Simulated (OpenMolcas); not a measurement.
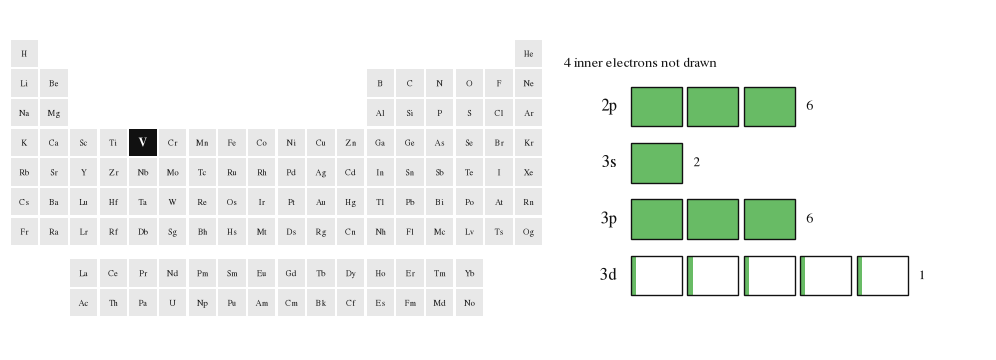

Left, the place of vanadium in the periodic table; right, the outer shells of the leading configuration of the lowest level: a box for each of the 2l + 1 orbitals, shaded by the share of the shell that is filled, with the electron count at the right.

**Run report: V⁴⁺, multiconfigurational calculation**

System: V⁴⁺, among 2 point charges of −3 e at 2.31 Å, linear (D∞h), whose field is part of the energies.
Method: state-averaged CASSCF, active space 1 electron in the shell 3d, basis ANO-RCC-VDZP, DKH2 scalar Hamiltonian, spin-orbit coupling by RASSI with atomic mean-field integrals (OpenMolcas).

### Input
```
&GATEWAY
Coord
1

V 0.0 0.0 0.0
Basis=ANO-RCC-VDZP
Group=XYZ
NoMove
AngMom=0.0 0.0 0.0
AMFI
XField
1 Angstrom 0
0.000000 0.000000 2.310000 -3.000000
&SEWARD
&RASSCF
FileOrb=start.orb
Symmetry=1
Spin=2
nActEl=1 0 0
Inactive=3 6
Ras2=5 0
CIRoot=5 5 1
SDav=5
CIMx=300
Iter=120 100
PrWF=0.3
OrbListing=Nothing
MaxOrb=0
>>> COPY $Project.JobIph JOB001
&RASSI
NrOfJobIphs=1 5
1 2 3 4 5
IphNames
JOB001
EJob
SpinOrbit
DIPRint=1.0
SOCoupling=1000.0
Subsets=2
Property=9
'ANGMOM' 1 'ANGMOM' 2 'ANGMOM' 3 'MLTPL  1' 1 'MLTPL  1' 2 'MLTPL  1' 3
'AMFI' 1 'AMFI' 2 'AMFI' 3
SOProperty=3
'ANGMOM' 1 'ANGMOM' 2 'ANGMOM' 3
```

The file start.orb holds starting orbitals from an earlier step. A driver script formed the levels outside the program, from RASSI's spin-orbit matrix and the active-space energies, averaged over the components of each term or state.

Hardware: 1 thread of Arm Neoverse V1, 24 GiB of memory available, shared host.

Command:
```bash
OMP_NUM_THREADS=1 MOLCAS_MEM=1689 MOLCAS_PROJECT=a pymolcas a.inp > a.log  # once for each step of the input, in one work folder
```

### The program's output (extracts)
```
--- SEWARD ---
Basis set label: V.ANO-RCC...5S4P2D1F.

      Electronic valence basis set:
      ------------------
      Associated Effective Charge  23.000000 au
      Associated Actual Charge     23.000000 au
      Nuclear Model: Point charge

      Shell  nPrim  nBasis  Cartesian Spherical Contaminant
         s      21       5        X
         p      15       4        X
         d      10       2                 X
         f       6       1                 X
                  Relativistic Douglas-Kroll-Hess integrals:
                    - DKH order of Hamiltonian: 2
                    - DKH order of Properties : 0
                  Atomic mean-field integrals
--- RASSCF ---
Wave function specifications:
      -----------------------------

      Number of closed shell electrons          18
      Number of electrons in active shells       1
      Max number of holes in RAS1 space          0
      Max nr of electrons in RAS3 space          0
      Number of inactive orbitals                9
      Number of active orbitals                  5
      Number of secondary orbitals              20
      Spin quantum number                      0.5
      State symmetry                             1
Orbital specifications:
      -----------------------

      Symmetry species                           1   2
                                                ag  au
      Frozen orbitals                            0   0
      Inactive orbitals                          3   6
      Active orbitals                            5   0
      RAS1 orbitals                              0   0
      RAS2 orbitals                              5   0
      RAS3 orbitals                              0   0
      Secondary orbitals                         7  13
      Deleted orbitals                           0   0
      Number of basis functions                 15  19
      Number of CSFs                             5
      Number of root(s) required                 5
      Iter CI   SX   CI       RASSCF       Energy    max ROT     max BLB   max BLB  Level Ln srch  Step   QN
          iter iter root      energy       change     param      element    value   shift minimum  type update
 Nr of preliminary CI iterations:   1
        1   1    8    0  -949.90575219    0.00E+00   3.36E-01*   6  12 2 -5.73E-01*  0.00   0.00    SX    NO
        2   1    7    0  -950.18300300   -2.77E-01*  7.16E-02    4  10 2  8.74E-02*  0.00   0.00    SX    NO
        3   1    7    0  -950.18676445   -3.76E-03*  3.94E-02    6  12 2 -1.64E-02*  0.00   0.00    SX    NO
        4   1    6    0  -950.18728165   -5.17E-04*  2.89E-02    4  10 2  6.52E-03*  0.00   0.00    SX    NO
        5   1    6    0  -950.18737286   -9.12E-05* -1.52E-02    6  12 2 -2.97E-03*  0.00   0.62    QN   YES
        6   1    5    0  -950.18742968   -5.68E-05* -1.92E-03    6  12 2 -4.38E-04*  0.00   1.00    QN   YES
        7   1    5    0  -950.18743033   -6.43E-07*  7.20E-04    4  10 2  2.63E-04*  0.00   0.61    QN   YES
        8   1    4    0  -950.18743075   -4.21E-07* -1.05E-04    6  10 1  1.23E-05   0.00   1.00    QN   YES
        9   1    4    0  -950.18743075   -4.64E-10   4.39E-05    6  10 1 -8.62E-06   0.00   0.59    QN   YES
      Convergence after  9 iterations
       10   1    4    0  -950.18743075   -4.35E-10   4.39E-05    6  12 2 -5.09E-07   0.00   0.59    QN   YES
      Natural orbitals and occupation numbers for root  1
      sym 1:  -0.000000  -0.000000   0.000000  -0.000000   1.000000
      Natural orbitals and occupation numbers for root  2
      sym 1:   1.000000   0.000000   0.000000   0.000000  -0.000000
      Natural orbitals and occupation numbers for root  3
      sym 1:  -0.000000   1.000000   0.000000  -0.000000  -0.000000
::    RASSCF root number  1 Total energy:   -950.21388768
::    RASSCF root number  2 Total energy:   -950.21388768
::    RASSCF root number  3 Total energy:   -950.17611137
::    RASSCF root number  4 Total energy:   -950.17611137
::    RASSCF root number  5 Total energy:   -950.15715564
--- RASSI ---
SPIN-FREE ENERGIES:
  (Shifted by EMIN (a.u.) =       -950.2138876841)

 SF State       Relative EMIN(au)   Rel lowest level(eV)    D:o, cm**(-1)      L_eff

     1             0.0000000000        0.0000000000              0.0000         2.0
     2             0.0000000000        0.0000000000              0.0000         2.0
     3             0.0377763157        1.0279459170           8290.9430         2.0
     4             0.0377763157        1.0279459170           8290.9430         2.0
     5             0.0567320452        1.5437575944          12451.2447         2.0
     Dipole printing threshold changed to   1.00000000E+00
Eigenvalues of complex Hamiltonian:
   -----------------------------------
  (Shifted by EMIN (a.u.) =       -950.2138876841)

 SO State       Relative EMIN(au)   Rel lowest level(eV)    D:o, cm**(-1)     J-value

     1            -0.0010901253        0.0000000000              0.0000         1.1
     2            -0.0010901253        0.0000000000              0.0000         1.1
     3             0.0010609370        0.0585333860            472.1036         1.2
     4             0.0010609370        0.0585333860            472.1036         1.2
     5             0.0371440187        1.0404040608           8391.4247         1.8
     6             0.0371440187        1.0404040608           8391.4247         1.8
     7             0.0383476051        1.0731553127           8655.5813         1.9
     8             0.0383476051        1.0731553127           8655.5813         1.9
     9             0.0568222411        1.5758757691          12710.2953         2.2
    10             0.0568222411        1.5758757691          12710.2953         2.2
Weights of the five most important spin-orbit-free states for each spin-orbit state.

 SO State  Total energy (au)           Spin-free states, spin, and weights
 -------------------------------------------------------------------------------------------------------
    1        -0.001090       2 0.5  0.4996    1 0.5  0.4996    4 0.5  0.0004    3 0.5  0.0004    5 0.5  0.0000
    2        -0.001090       2 0.5  0.4996    1 0.5  0.4996    4 0.5  0.0004    3 0.5  0.0004    5 0.5  0.0000
    3         0.001061       2 0.5  0.5000    1 0.5  0.5000    5 0.5  0.0000    4 0.5  0.0000    3 0.5  0.0000
    4         0.001061       2 0.5  0.5000    1 0.5  0.5000    5 0.5  0.0000    4 0.5  0.0000    3 0.5  0.0000
    5         0.037144       3 0.5  0.4977    4 0.5  0.4977    5 0.5  0.0046    1 0.5  0.0000    2 0.5  0.0000
    6         0.037144       3 0.5  0.4977    4 0.5  0.4977    5 0.5  0.0046    1 0.5  0.0000    2 0.5  0.0000
    7         0.038348       4 0.5  0.4996    3 0.5  0.4996    2 0.5  0.0004    1 0.5  0.0004    5 0.5  0.0000
    8         0.038348       4 0.5  0.4996    3 0.5  0.4996    2 0.5  0.0004    1 0.5  0.0004    5 0.5  0.0000
    9         0.056822       5 0.5  0.9954    4 0.5  0.0023    3 0.5  0.0023    2 0.5  0.0000    1 0.5  0.0000
   10         0.056822       5 0.5  0.9954    4 0.5  0.0023    3 0.5  0.0023    2 0.5  0.0000    1 0.5  0.0000
 -------------------------------------------------------------------------------------------------------
```

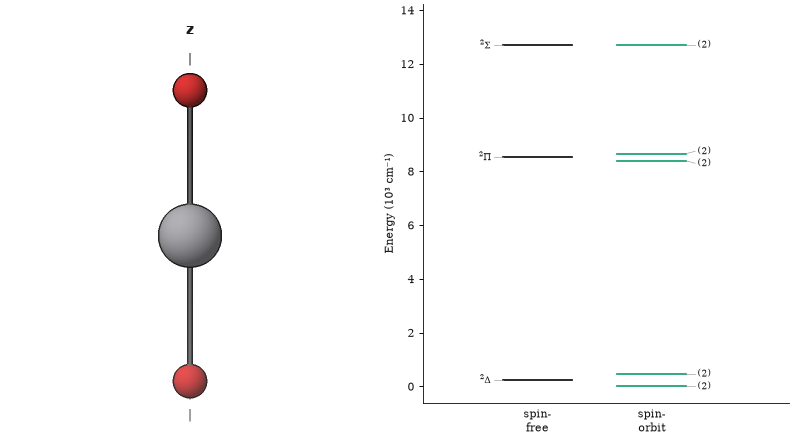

V⁴⁺ (3d) among 2 point charges of −3 e at 2.31 Å, arranged as: linear (D∞h), with its levels. Labels give the representation in O, Td, D4 or D3 as the site allows (double group for half-integer spin) where it could be assigned and, in brackets, the degeneracy; spin-free states, where drawn, share the zero of the spin-orbit levels. The ground level is a Kramers doublet, 100 % from states of spin multiplicity 2. Its principal g values are 0.00, 0.00 and 2.00, easy-axis. The next level lies at 472 cm⁻¹. The lowest spin-free state is ²Δ, from the free-ion D term; of the same spin there follow at 8,290 cm⁻¹ (²Π) and 12,500 cm⁻¹ (²Σ) above it.

### Summary

| quantity | value |
| --- | --- |
| outcome | converged |
| energy of the lowest spin-free term | −950.21389 hartree |
| energy of the lowest spin-orbit level | −950.21498 hartree |
| largest spread among components of a term | 0.0 cm⁻¹ |
| wall time | 1.6 s |

### Remarks

To bear in mind: point charges lack covalency, field too small at true ligand charges.
